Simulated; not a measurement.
# Bi on the O site in La₂O₃: how the atoms around it move

Bi on the O site in La₂O₃, a crystal with space group P3̄m1: charge state −1, in a supercell of 40 atoms. The atoms were relaxed with PBEsol.

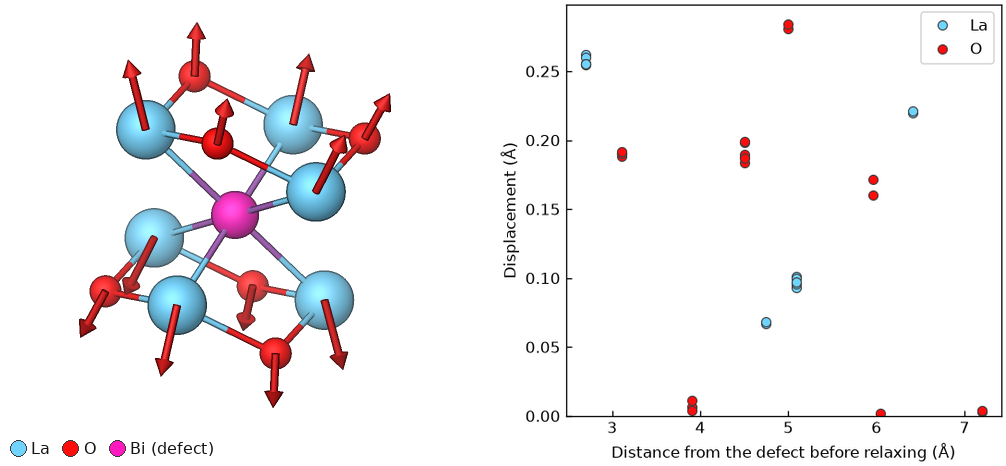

Left: the surroundings of the defect before relaxing, with arrows 6 times as long as the displacements. Right: how far each other atom moves.

The nearest neighbours of the Bi atom are six La. Their distance from it grows from 2.70 to 2.91 Å on average. The largest displacement of another atom is 0.28 Å; beyond 3.9 Å, half the shortest distance between a defect and its periodic image, no atom moves by more than 0.29 Å.

Measured cost: 4.3 min on 2 threads of Arm Neoverse N1, shared host (relaxation of atoms, PBEsol, La16BiO23, 40 atoms, charge -1, k-mesh 1×1×1, cutoff 420 eV).
